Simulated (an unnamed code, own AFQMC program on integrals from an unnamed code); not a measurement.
# BNH (quartet): AFQMC on the coupled-cluster ladder, cc-pVTZ

How near does AFQMC come to the top of the ladder for BNH (quartet)?

The runs use the unnamed code, Gaussian basis, and an in-house AFQMC program on its integrals; all values are calculated; cc-pVTZ, frozen cores.

The runs, in order: PBE (unrestricted); r2SCAN (unrestricted); PBE0 (unrestricted); B3LYP (unrestricted); CCSD(T) on UHF; wB97M-V (unrestricted); B2PLYP (unrestricted); CCSDT(Q) on UHF; Phaseless AFQMC, CISD trial on UHF.

### 1 The geometry

The geometry is a PBE0/def2-TZVP stationary point (not a proven minimum) of the parent state, kept for this charge and spin.

3 atoms, charge 0, spin multiplicity 4.

Atoms are counted from 1 here; the program's logs count them from 0.

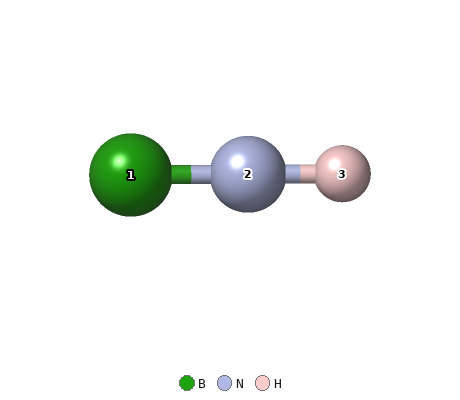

The geometry (boron green, nitrogen light blue, hydrogen pink); atoms are numbered from 1 in the order of the file.

### 2 PBE (unrestricted)

The input, in.yaml:

```yaml
crystal:
  periodic: [false, false, false]
  atoms:
    - {symbol: B, position_ang: [0.000000, 0.000000, 1.153245]}
    - {symbol: N, position_ang: [0.000000, 0.000000, -0.080303]}
    - {symbol: H, position_ang: [0.000000, 0.000000, -1.072942]}
basis:
  gaussian: {orbitals: cc-pVTZ}
magnetization: {spin_polarized: true, initial_magnetization: 3}
hamiltonian: {xc: {name: PBE}}
output: {orbitals: {seedname: orbitals}}
```

Run with:

```sh
$ dft run in.yaml --threads 1 --pin off --events-out ev --progress --plain --max-ram 8192MiB --backend cpu
```

What it wrote:

```text
Functional definition: PBE
  name "PBE"
  cite "Perdew, Burke & Ernzerhof, Phys. Rev. Lett. 77, 3865 (1996) doi:10.1103/PhysRevLett.77.3865"
  parent pbe
  parameter kappa = 0.804
  parameter beta = 0.06672455060314922
  exchange = pbe_x(kappa = kappa, mu = beta*pi^2/3)
  correlation = pbe_c(beta = beta)
447 factors; their error is unknown
mean field evaluation 1: about -2166.8874 eV, gradient 3.4e1 eV
mean field evaluation 2: about -2158.8231 eV, gradient 5.1e1 eV
mean field evaluation 4: about -2171.6571 eV, gradient 7.3e0 eV
mean field evaluation 8: about -2171.9244 eV, gradient 1.3e-1 eV
mean field evaluation 16: about -2171.9245 eV, gradient 4.7e-6 eV
mean field evaluation 32: about -2171.9244 eV, gradient 2.0e-1 eV
mean field evaluation 64: about -2171.9245 eV, gradient 6.1e-3 eV
mean field evaluation 96: about -2171.3209 eV, gradient 2.7e0 eV
mean field -2171.92448950 eV, -79.8167528058 hartree, gradient 4.7e-6 eV, S^2 3.755089; 9 other end points of the search recorded, 0 dependent functions left out
reference -2171.92452206 eV, -79.8167540025 hartree; 8, 5 occupied and 66, 69 virtual orbitals, 447 factors
Total energy: -2171.92452206 eV, -79.8167540025 hartree
```

Run time: 4.6 s. Hardware: 1 thread, shared host; peak memory 1.7 GiB.

From the report: ⟨S²⟩ of the determinant 3.755 (pure quartet: 3.75).

### 3 r2SCAN (unrestricted)

in.yaml: that of step 2 with these lines changed.

```diff
@@ -9,3 +9,2 @@
 magnetization: {spin_polarized: true, initial_magnetization: 3}
-hamiltonian: {xc: {name: PBE}}
-output: {orbitals: {seedname: orbitals}}
+hamiltonian: {xc: {name: r2SCAN}}
```

The command is unchanged.

What it wrote:

```text
Functional definition: r2SCAN
  name "r2SCAN"
  cite "Furness, Kaplan, Ning, Perdew & Sun, J. Phys. Chem. Lett. 11, 8208 (2020) doi:10.1021/acs.jpclett.0c02405"
  cite "Furness, Kaplan, Ning, Perdew & Sun, J. Phys. Chem. Lett. 11, 9248 (2020) doi:10.1021/acs.jpclett.0c03077"
  parent r2scan
  parameter k0 = 0.174
  parameter k1 = 0.065
  parameter a1 = 4.9479
  exchange = r2scan_x(k0 = k0, k1 = k1, a1 = a1)
  correlation = r2scan_c
447 factors; their error is unknown
mean field evaluation 1: about -2169.6759 eV, gradient 3.1e1 eV
mean field evaluation 2: about -2166.7007 eV, gradient 4.0e1 eV
mean field evaluation 4: about -2173.8561 eV, gradient 2.5e0 eV
mean field evaluation 8: about -2173.8819 eV, gradient 2.3e-2 eV
mean field evaluation 16: about -2169.6759 eV, gradient 3.1e1 eV
mean field evaluation 32: about -2173.3684 eV, gradient 9.6e-1 eV
mean field -2173.88189308 eV, -79.8886860605 hartree, gradient 3.5e-5 eV, S^2 3.757822; 3 other end points of the search recorded, 0 dependent functions left out
reference -2173.88190405 eV, -79.8886864637 hartree; 8, 5 occupied and 66, 69 virtual orbitals, 447 factors
Total energy: -2173.88190405 eV, -79.8886864637 hartree
```

Run time: 3.7 s. Hardware: 1 thread, shared host; peak memory 1.7 GiB.

From the report: ⟨S²⟩ of the determinant 3.758 (pure quartet: 3.75).

### 4 PBE0 (unrestricted)

in.yaml: that of step 3 with these lines changed.

```diff
@@ -9,2 +9,3 @@
 magnetization: {spin_polarized: true, initial_magnetization: 3}
-hamiltonian: {xc: {name: r2SCAN}}
+hamiltonian: {xc: {name: PBE0}}
+output: {orbitals: {seedname: orbitals}}
```

Launched as before.

What it wrote:

```text
Functional definition: PBE0
  name "PBE0"
  cite "Adamo & Barone, J. Chem. Phys. 110, 6158 (1999) doi:10.1063/1.478522"
  cite "Perdew, Burke & Ernzerhof, Phys. Rev. Lett. 77, 3865 (1996) doi:10.1103/PhysRevLett.77.3865"
  parent pbe
  parameter a = 0.25
  parameter kappa = 0.804
  parameter beta = 0.06672455060314922
  exchange = (1 - a)*pbe_x(kappa = kappa, mu = beta*pi^2/3) + a*exact_x
  correlation = pbe_c(beta = beta)
450 factors; their error is unknown
mean field evaluation 1: about -2168.9608 eV, gradient 2.7e1 eV
mean field evaluation 2: about -2168.5628 eV, gradient 2.8e1 eV
mean field evaluation 4: about -2171.6985 eV, gradient 8.3e-1 eV
mean field evaluation 8: about -2171.7027 eV, gradient 4.1e-3 eV
mean field evaluation 16: about -2171.7027 eV, gradient 1.3e-3 eV
mean field evaluation 32: about -2171.7026 eV, gradient 1.0e-1 eV
mean field -2172.27306950 eV, -79.8295628844 hartree, gradient 4.5e-6 eV, S^2 3.755476; 4 other end points of the search recorded, 0 dependent functions left out
reference -2172.27309189 eV, -79.8295637073 hartree; 8, 5 occupied and 66, 69 virtual orbitals, 450 factors
Total energy: -2172.27309189 eV, -79.8295637073 hartree
```

Wall time 3.4 s (1 thread, shared host); peak memory 1.7 GiB.

From the report: ⟨S²⟩ of the determinant 3.755 (pure quartet: 3.75).

### 5 B3LYP (unrestricted)

in.yaml: that of step 4 with these lines changed.

```diff
@@ -9,3 +9,2 @@
 magnetization: {spin_polarized: true, initial_magnetization: 3}
-hamiltonian: {xc: {name: PBE0}}
-output: {orbitals: {seedname: orbitals}}
+hamiltonian: {xc: {name: B3LYP}}
```

Launched as before.

What it wrote:

```text
Functional definition: B3LYP
  name "B3LYP"
  cite "Stephens, Devlin, Chabalowski & Frisch, J. Phys. Chem. 98, 11623 (1994) doi:10.1021/j100096a001"
  cite "Becke, Phys. Rev. A 38, 3098 (1988) doi:10.1103/PhysRevA.38.3098"
  cite "Lee, Yang & Parr, Phys. Rev. B 37, 785 (1988) doi:10.1103/PhysRevB.37.785"
  cite "Vosko, Wilk & Nusair, Can. J. Phys. 58, 1200 (1980) doi:10.1139/p80-159"
  parameter a0 = 0.2
  parameter ax = 0.72
  parameter ac = 0.81
  exchange = (1 - a0 - ax)*slater_x + ax*b88_x + a0*exact_x
  correlation = (1 - ac)*vwn_rpa_c + ac*lyp_c
447 factors; their error is unknown
mean field evaluation 1: about -2171.1275 eV, gradient 3.0e1 eV
mean field evaluation 2: about -2169.4816 eV, gradient 3.5e1 eV
mean field evaluation 4: about -2174.4660 eV, gradient 1.1e0 eV
mean field evaluation 8: about -2174.4708 eV, gradient 2.3e-3 eV
mean field evaluation 16: about -2174.6917 eV, gradient 1.2e0 eV
mean field evaluation 32: about -2174.4723 eV, gradient 2.3e-2 eV
mean field -2175.00095956 eV, -79.9298109952 hartree, gradient 1.1e-5 eV, S^2 3.753625; 4 other end points of the search recorded, 0 dependent functions left out
reference -2175.00113043 eV, -79.9298172748 hartree; 8, 5 occupied and 66, 69 virtual orbitals, 447 factors
Total energy: -2175.00113043 eV, -79.9298172748 hartree
```

Wall time 4.6 s (1 thread, shared host); peak memory 1.7 GiB.

From the report: ⟨S²⟩ of the determinant 3.754 (pure quartet: 3.75).

### 6 CCSD(T) on UHF

in.yaml: that of step 5 with these lines changed.

```diff
@@ -9,2 +9,2 @@
 magnetization: {spin_polarized: true, initial_magnetization: 3}
-hamiltonian: {xc: {name: B3LYP}}
+correlation: {method: ccsd_t, electrons: outside_noble_gas, hamiltonian_folder: ham}
```

Run with:

```sh
$ dft run in.yaml --threads 1 --pin off --events-out ev --progress --plain --max-ram 24576MiB --backend cuda --devices 0, --max-vram 18GiB
```

What it wrote:

```text
Functional definition: HF
  name "HF"
  cite "Fock, Z. Phys. 61, 126 (1930) doi:10.1007/BF01340294"
  parent pbe
  exchange = exact_x
  correlation = 0
441 factors; integrals over basis functions are off by at most 9.9e-4 eV
mean field evaluation 1: about -2161.3352 eV, gradient 1.5e1 eV
mean field evaluation 2: about -2161.3392 eV, gradient 1.5e1 eV
mean field evaluation 4: about -2162.9519 eV, gradient 2.3e0 eV
mean field evaluation 8: about -2163.0142 eV, gradient 3.1e-3 eV
mean field evaluation 16: about -2163.6192 eV, gradient 2.5e-3 eV
mean field evaluation 32: about -2161.3352 eV, gradient 1.5e1 eV
mean field evaluation 64: about -2163.6180 eV, gradient 3.6e-6 eV
mean field evaluation 96: about -2163.0142 eV, gradient 1.7e-2 eV
mean field evaluation 128: about -2163.6178 eV, gradient 1.4e-1 eV
mean field evaluation 160: about -2157.0505 eV, gradient 3.4e-3 eV
mean field evaluation 192: about -2162.7689 eV, gradient 3.4e0 eV
mean field evaluation 224: about -2156.9549 eV, gradient 2.0e0 eV
mean field evaluation 256: about -2158.6287 eV, gradient 4.2e-1 eV
mean field evaluation 288: about -2163.6180 eV, gradient 6.5e-3 eV
mean field evaluation 320: about -2159.8576 eV, gradient 9.4e0 eV
mean field evaluation 352: about -2162.8100 eV, gradient 3.0e0 eV
mean field evaluation 384: about -2157.0724 eV, gradient 4.3e-1 eV
mean field evaluation 416: about -2160.4476 eV, gradient 2.2e-4 eV
mean field -2163.61800377 eV, -79.5114950856 hartree, gradient 2.7e-6 eV, S^2 3.760185; 11 other end points of the search recorded, 0 dependent functions left out
determinant -2163.61800377 eV, -79.5114950856 hartree, with singles and doubles -2169.87387022 eV, -79.7413939374 hartree
determinant -2163.01423904 eV, -79.4893071412 hartree, with singles and doubles -2169.24452582 eV, -79.7182659571 hartree
determinant -2160.44757223 eV, -79.3949838753 hartree, with singles and doubles -2166.90983352 eV, -79.6324675976 hartree
2 core orbitals not correlated: weight in the atoms' cores, before any rotation towards them, 1.000 or more for the frozen orbitals, at most 0.000 for the correlated occupied ones
reference -2163.61800377 eV, -79.5114950856 hartree; 6, 3 occupied and 66, 69 virtual orbitals, 441 factors
second order -5.64699055 eV of doubles, -0.00000000 eV of singles
cycle   1  -6.20165802 eV  change   -5.7e-1 eV  update   2.2e-2
cycle   2  -6.22315671 eV  change   -2.1e-2 eV  update   7.6e-3
cycle   3  -6.22561656 eV  change   -2.5e-3 eV  update   4.3e-3
cycle   4  -6.22752420 eV  change   -1.9e-3 eV  update   2.6e-3
cycle   5  -6.22924265 eV  change   -1.7e-3 eV  update   1.7e-3
cycle   6  -6.23077095 eV  change   -1.5e-3 eV  update   1.1e-3
cycle   7  -6.23209990 eV  change   -1.3e-3 eV  update   5.6e-4
cycle   8  -6.23241727 eV  change   -3.2e-4 eV  update   2.0e-4
cycle   9  -6.23248553 eV  change   -6.8e-5 eV  update   7.9e-5
cycle  10  -6.23251097 eV  change   -2.5e-5 eV  update   2.7e-5
cycle  11  -6.23250332 eV  change    7.7e-6 eV  update   1.0e-5
cycle  12  -6.23250259 eV  change    7.4e-7 eV  update   4.4e-6
perturbative correction -0.24346696 eV, -0.0089472459 hartree
Total energy: -2170.09397332 eV, -79.7494825769 hartree
```

Wall time 19 s (1 × H100 (card shared with other runs) with 1 thread, shared host); peak host memory 1.7 GiB.

From the report: ⟨S²⟩ of the determinant 3.760 (pure quartet: 3.75); correlation -6.4760 eV; T1 0.013; largest double amplitude 0.10.

This run also writes the integrals to the folder ham.

(Part 1 of 2 ends here.)

Hardware used for the timed runs behind this: one thread (processor not recorded), plus one NVIDIA H100 GPU for one of the runs. Some GPUs were shared, and the unnamed code was a development build.
